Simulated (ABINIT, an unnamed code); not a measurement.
**RbHO (P2_1/m): G0W0 with ABINIT, start to end**

Aim: the G0W0 gap of RbHO (P2_1/m) on LDA, step by step.

Program: ABINIT 10.8.3. Level of theory: LDA and many-body steps on it, plane waves. Results are calculated unless marked as measured.

### 1. Set-up

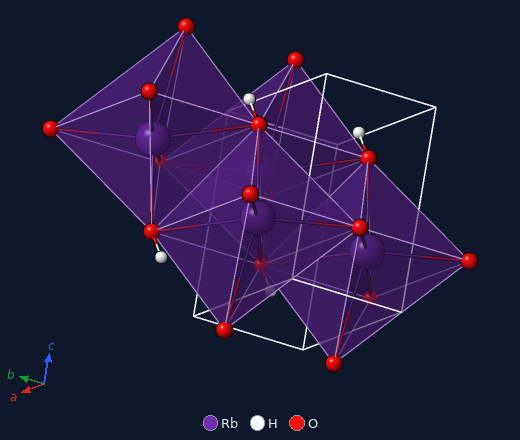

The starting structure, seen from a free direction (rubidium purple, hydrogen white, oxygen red). 1×2×1 cells are drawn. Some periodic images of atoms are drawn too.

The cell and positions are those that the Materials Project relaxed with its own functionals (PBE, PBE+U or r2SCAN), kept fixed.

### 2. Ground state

This step: ABINIT 10.8.3; DFT, LDA, plane waves, norm-conserving pseudopotentials.

The ground-state density comes first.

The input, run.abi:

```
acell 3*1.0 Angstrom
rprim 
  4.172359117500 0.000000000000 0.000000000000
  0.000000000000 4.156202050000 0.000000000000
  -1.455681873500 0.000000000000 5.771725941300
ntypat 3
znucl 37 1 8
natom 6
typat 1 1 2 2 3 3
xred 
  0.173336760000 0.250000000000 0.288281310000
  0.826663240000 0.750000000000 0.711718690000
  0.477848900000 0.250000000000 0.922349690000
  0.522151100000 0.750000000000 0.077650310000
  0.329041530000 0.250000000000 0.769892590000
  0.670958470000 0.750000000000 0.230107410000
pp_dirpath "pseudos"
pseudos "Rb.upf, H.upf, O.upf"
ecut 36
ngkpt 6 6 4
nshiftk 1
shiftk 0 0 0
kptopt 1
chksymbreak 0
nband 23
occopt 1
tolvrs 1e-10
nstep 60
prtwf 0
optforces 0
optstress 0
indata_prefix "in"
outdata_prefix "out"
tmpdata_prefix "tmp"
```

On the command line:

```
OMP_NUM_THREADS=1 mpirun -n 4 abinit run.abi > log
```

Numbers of over 12 decimals in the logs are rounded to 6 here.

The log of the run:

```text
.Version 10.8.3 of ABINIT. v10.8.2 released Aug 2026.

 Symmetries : space group P2_1/m (# 11); Bravais mP (primitive monocl.)
================================================================================
 Values of the parameters that define the memory need of the present run
     intxc =       0    ionmov =       0      iscf =       7    lmnmax =       6
     lnmax =       6     mgfft =      64  mpssoang =       3    mqgrid =    3001
     natom =       6  nloc_mem =       1    nspden =       1   nspinor =       1
    nsppol =       1      nsym =       4    n1xccc =    2501    ntypat =       3
    occopt =       1   xclevel =       1
-    mband =          23        mffmem =           1         mkmem =          14
       mpw =        6992          nfft =      129600          nkpt =          56
================================================================================
  Rough estimation (10% accuracy) of disk space for files :
================================================================================

--------------------------------------------------------------------------------
------------- Echo of variables that govern the present computation ------------
--------------------------------------------------------------------------------
 -outvars: echo values of preprocessed input variables --------
            acell      1.8897261259E+00  1.8897261259E+00  1.8897261259E+00 Bohr

      chksymbreak           0
             ecut      3.60000000E+01 Hartree
-          fftalg         312

              ixc       -1012
              kpt      0.00000000E+00  0.00000000E+00  0.00000000E+00
                       1.66666667E-01  0.00000000E+00  0.00000000E+00
                       3.33333333E-01  0.00000000E+00  0.00000000E+00
                       5.00000000E-01  0.00000000E+00  0.00000000E+00
                       0.00000000E+00  1.66666667E-01  0.00000000E+00
                       1.66666667E-01  1.66666667E-01  0.00000000E+00
                       3.33333333E-01  1.66666667E-01  0.00000000E+00
                       5.00000000E-01  1.66666667E-01  0.00000000E+00
                       0.00000000E+00  3.33333333E-01  0.00000000E+00
   [... 39 further rows ...]
                       0.00000000E+00  3.33333333E-01  5.00000000E-01
                       1.66666667E-01  3.33333333E-01  5.00000000E-01
                       outvar_i_n : Printing only first  50 k-points.
         kptrlatt        6    0    0      0    6    0      0    0    4
          kptrlen      4.49941085E+01
P           mkmem          14
            natom           6
            nband          23
            ngfft          45      45      64
             nkpt          56
            nstep          60
             nsym           4
           ntypat           3
              occ      2.000000  2.000000  2.000000  2.000000  2.000000  2.000000
                       2.000000  2.000000  2.000000  2.000000  2.000000  2.000000
                       2.000000  2.000000  2.000000  2.000000  0.000000  0.000000
                       0.000000  0.000000  0.000000  0.000000  0.000000
        optforces           0
        optstress           0
            prtwf           0
            rprim      4.1723591175E+00  0.0000000000E+00  0.0000000000E+00
[...]
spgroup          11

           tolvrs      1.00000000E-10

             xred      1.7333676000E-01  2.5000000000E-01  2.8828131000E-01
[...]
znucl       37.00000    1.00000    8.00000

================================================================================

 chkinp: Checking input parameters for consistency.

================================================================================
== DATASET  1 ==================================================================
-   mpi_nproc: 4, omp_nthreads: 1 (-1 if OMP is not activated)

--- !DatasetInfo
iteration_state: {dtset: 1, }
dimensions: {natom: 6, nkpt: 56, mband: 23, nsppol: 1, nspinor: 1, nspden: 1, mpw: 6992, }
cutoff_energies: {ecut:  36.0, pawecutdg:  -1.0, }
electrons: {nelect:   3.20000000E+01, charge:   0.00000000E+00, occopt:   1.00000000E+00, tsmear:   1.00000000E-02, }

 Real(R)+Recip(G) space primitive vectors, cartesian coordinates (Bohr,Bohr^-1):
 R(1)=  7.8846160  0.0000000  0.0000000  G(1)=  0.1268293  0.0000000  0.0319875
 R(2)=  0.0000000  7.8540836  0.0000000  G(2)=  0.0000000  0.1273223  0.0000000
 R(3)= -2.7508401  0.0000000 10.9069813  G(3)=  0.0000000  0.0000000  0.0916844
 Unit cell volume ucvol=  6.7543045E+02 bohr^3
 Angles (23,13,12)=  9.00000000E+01  1.04155309E+02  9.00000000E+01 degrees

 getcut: wavevector=  0.0000  0.0000  0.0000  ngfft=  45  45  64
         ecut(hartree)=     36.000   => boxcut(ratio)=   2.06624

--- Pseudopotential description ------------------------------------------------
- Rb Generated using ONCVPSP code by D. R. Hamann
- 37.00000   9.00000  180309                  znucl, zion, pspdat
12 -1012 2 -1 2226                            pspcod,pspxc,lmax,lloc,mmax
     nproj     2     2     2
  pspatm : epsatm=   34.43095479
         --- l  ekb(1:nproj) -->
[...]
pspatm: atomic psp has been read  and splines computed

- H Generated using ONCVPSP code by D. R. Hamann
-  1.00000   1.00000  180309                  znucl, zion, pspdat
12 -1012 1 -1 1180                            pspcod,pspxc,lmax,lloc,mmax
     nproj     2     1     0
  pspatm : epsatm=    0.35439867
         --- l  ekb(1:nproj) -->
[...]
1   -0.275071
 pspatm: atomic psp has been read  and splines computed

- O Generated using ONCVPSP code by D. R. Hamann
-  8.00000   6.00000  201201                  znucl, zion, pspdat
12 -1012 2 -1 926                             pspcod,pspxc,lmax,lloc,mmax
     nproj     2     2     1
  pspatm : epsatm=    6.27558587
         --- l  ekb(1:nproj) -->
[...]
2   -1.033686
 pspatm: atomic psp has been read  and splines computed

   2.62790012E+03                                ecore*ucvol(ha*bohr**3)
--------------------------------------------------------------------------------

_setup2: Arith. and geom. avg. npw (full set) are    6968.368    6968.359

================================================================================

--- !BeginCycle
iteration_state: {dtset: 1, }
solver: {iscf: 7, nstep: 60, nline: 4, wfoptalg: 0, }
tolerances: {tolvrs: 1.00E-10, }

     iter   Etot(hartree)      deltaE(h)  residm     vres2
 ETOT  1  -88.076883542549    -8.808E+01 1.542E-01 1.731E+03
 ETOT  2  -87.894917120748     1.820E-01 5.372E-02 1.877E+03
 ETOT  3  -88.473981723216    -5.791E-01 9.672E-03 1.494E+02
 ETOT  4  -88.506564587744    -3.258E-02 7.835E-03 8.298E+00
 ETOT  5  -88.508525866880    -1.961E-03 4.097E-03 3.030E-01
 ETOT  6  -88.508602275581    -7.641E-05 2.709E-03 3.645E-03
 ETOT  7  -88.508602926286    -6.507E-07 4.219E-04 5.833E-04
 ETOT  8  -88.508603008334    -8.205E-08 2.703E-04 1.884E-05
 ETOT  9  -88.508603010924    -2.590E-09 1.471E-04 1.531E-06
 ETOT 10  -88.508603011115    -1.908E-10 9.473E-05 2.298E-08
 ETOT 11  -88.508603011119    -4.434E-12 1.505E-04 2.280E-09
 ETOT 12  -88.508603011120    -6.679E-13 9.028E-05 3.970E-10
 ETOT 13  -88.508603011119     7.674E-13 1.354E-04 1.463E-11

 At SCF step   13       vres2   =  1.46E-11 < tolvrs=  1.00E-10 =>converged.

--- !ResultsGS
iteration_state: {dtset: 1, }
comment   : Summary of ground state results
lattice_vectors:
- [  7.8846160,   0.0000000,   0.0000000, ]
- [  0.0000000,   7.8540836,   0.0000000, ]
- [ -2.7508401,   0.0000000,  10.9069813, ]
lattice_lengths: [   7.88462,    7.85408,   11.24853, ]
lattice_angles: [ 90.000, 104.155,  90.000, ] # degrees, (23, 13, 12)
lattice_volume:   6.7543045E+02
convergence: {deltae:  7.674E-13, res2:  1.463E-11, residm:  1.354E-04, diffor:  0.000E+00, }
etotal    :  -8.85086030E+01
entropy   :   0.00000000E+00
fermie    :  -9.66122946E-03
cartesian_stress_tensor: null
pressure_GPa: null
xred      :
- [  1.7334E-01,   2.5000E-01,   2.8828E-01, Rb]
- [  8.2666E-01,   7.5000E-01,   7.1172E-01, Rb]
- [  4.7785E-01,   2.5000E-01,   9.2235E-01,  H]
- [  5.2215E-01,   7.5000E-01,   7.7650E-02,  H]
- [  3.2904E-01,   2.5000E-01,   7.6989E-01,  O]
- [  6.7096E-01,   7.5000E-01,   2.3011E-01,  O]
cartesian_forces: null
force_length_stats: {min: null, max: null, mean: null, }

 Integrated electronic density in atomic spheres:
 ------------------------------------------------
 Atom  Sphere_radius  Integrated_density
[...]
================================================================================

 ----iterations are completed or convergence reached----

 Mean square residual over all n,k,spin=   28.062E-08; max=  13.537E-05
 reduced coordinates (array xred) for    6 atoms
[...]
0.826663240000      0.750000000000      0.711718690000
       0.477848900000      0.250000000000      0.922349690000
       0.522151100000      0.750000000000      0.077650310000
       0.329041530000      0.250000000000      0.769892590000
       0.670958470000      0.750000000000      0.230107410000
 rms dE/dt=  0.0000E+00; max dE/dt=  0.0000E+00; dE/dt below (all hartree)
    1       0.000000000000      0.000000000000      0.000000000000
    2       0.000000000000      0.000000000000      0.000000000000
    3       0.000000000000      0.000000000000      0.000000000000
    4       0.000000000000      0.000000000000      0.000000000000
    5       0.000000000000      0.000000000000      0.000000000000
    6       0.000000000000      0.000000000000      0.000000000000

 cartesian coordinates (angstrom) at end:
    1      0.303577     1.039051     1.663881
    2      2.413100     3.117152     4.107845
    3      0.651109     1.039051     5.323550
    4      2.065568     3.117152     0.448176
    5      0.252161     1.039051     4.443609
    6      2.464517     3.117152     1.328117
 length scales=  1.889726125908  1.889726125908  1.889726125908 bohr
              =  1.000000000000  1.000000000000  1.000000000000 angstroms
 prteigrs : about to open file out_EIG
 Fermi (or HOMO) energy (hartree) =  -0.00966   Average Vxc (hartree)=  -0.33231
 Eigenvalues (hartree) for nkpt=  56  k points:
 kpt#   1, nband= 23, wtk=  0.00694, kpt=  0.0000  0.0000  0.0000 (reduced coord)
  -0.92393   -0.91883   -0.62001   -0.61130   -0.36130   -0.34066   -0.33839   -0.33121
  -0.32815   -0.32678   -0.15724   -0.14608   -0.02346   -0.02224   -0.01516   -0.01188
   0.10066    0.17630    0.24466    0.26230    0.26243    0.27979    0.31083
 prteigrs : prtvol=0 or 1, do not print more k-points.

--- !EnergyTerms
iteration_state     : {dtset: 1, }
comment             : Components of total free energy in Hartree
kinetic             :  3.78076873457879E+01
hartree             :  1.93885611403203E+01
xc                  : -2.30372521427696E+01
Ewald energy        : -5.96494369626157E+01
psp_core            :  3.89070423178851E+00
local_psp           : -5.89938842637352E+01
non_local_psp       : -7.91498235989519E+00
total_energy        : -8.85086030111190E+01
total_energy_eV     : -2.40844178262775E+03
band_energy         : -1.10762856068436E+01

== END DATASET(S) ==============================================================
================================================================================

 -outvars: echo values of variables after computation  --------
           etotal     -8.8508603011E+01
            nband          23
             nkpt          56
          spgroup          11
 [... the other variables as echoed above ...]

 Calculation completed.
```

Run time: 70 s. Hardware: 4 MPI ranks of Intel Xeon 6975P-C (Granite Rapids), shared host; peak memory 0.52 GiB; 4.7 min of CPU time.

This step gave:

```yaml
total_energy: -2408.4418 eV
gap: 3.002 eV
k_of_the_valence_top: 0, 0, 0.5
k_of_the_conduction_bottom: 0, 0, 0
least_direct_gap: 3.062 eV
```

The gap is indirect, with the least direct gap 0.06 eV higher.

(Continued in part 2 of 3.)

[Paths, hosts, dates, memory and timing lines, banners, echoed tables and standing remarks are left out of the program output.]

[Logs are printed without paths, hosts, clocks, repeated set-up lines and the standing remarks that a program may print on its own settings, such as how far it seeks lower states.]

[Runs of the session that timed out or met a known fault of the program may be left out.]

[Hosts, paths, dates, database ids (printed as entryN), source tags and the programs' standing remarks are cut or masked in the printed files.]

[G0W0 gaps are taken among the corrected bands and points alone; a level outside them can change the order at an edge.]

[Where the unnamed code stands beside ABINIT at settings called matched, ABINIT's density can come from a denser mesh and the files from another edition; pairs whose starting gaps differed by over 0.03 eV were left out, so agreement reads better than it is.]
